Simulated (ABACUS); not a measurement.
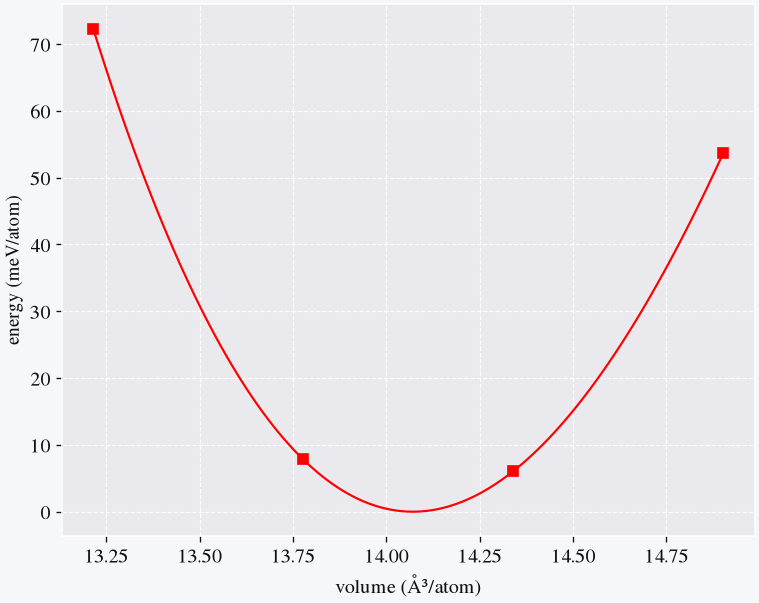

The picture above shows the energy against volume for Ir, space group Fm-3m (No. 225).

Cell as given: a = 2.709 Å, b = 2.709 Å, c = 2.709 Å, α = 60.00°, β = 60.00°, γ = 60.00°; 1 atom.

How it was computed, with ABACUS 3.10.1: DFT in plane waves or numerical atomic orbitals with pseudopotentials, no spin polarisation; energies at scaled volumes of the given cell, shape and fractions fixed, counted from the fit's minimum, third-order Birch-Murnaghan fit. Level: revTPSS.

k mesh 8×8×8; occupations Fermi–Dirac; smearing width 0.05 eV; potentials SG15 ONCV 1.2 PBE; wave cutoff 1075 eV; density cutoff 4299 eV; program settings basis pw.

Give the fitted equation-of-state parameters.

Answer. A third-order Birch–Murnaghan fit gives V0 = 14.07 Å³/atom, B0 = 393 GPa and B′ = 5.0.

Limits of the calculation: coarse k mesh.

Cost: 5 timed runs behind this (revTPSS equation of state) took 12 to 48 s of wall time each (median 12 s), on 4 MPI ranks of AMD EPYC 7R43 (Zen 3). Launch command: `OMP_NUM_THREADS=1 mpirun -np 4 abacus > log`. The hosts were shared with other jobs, which can slow a run.
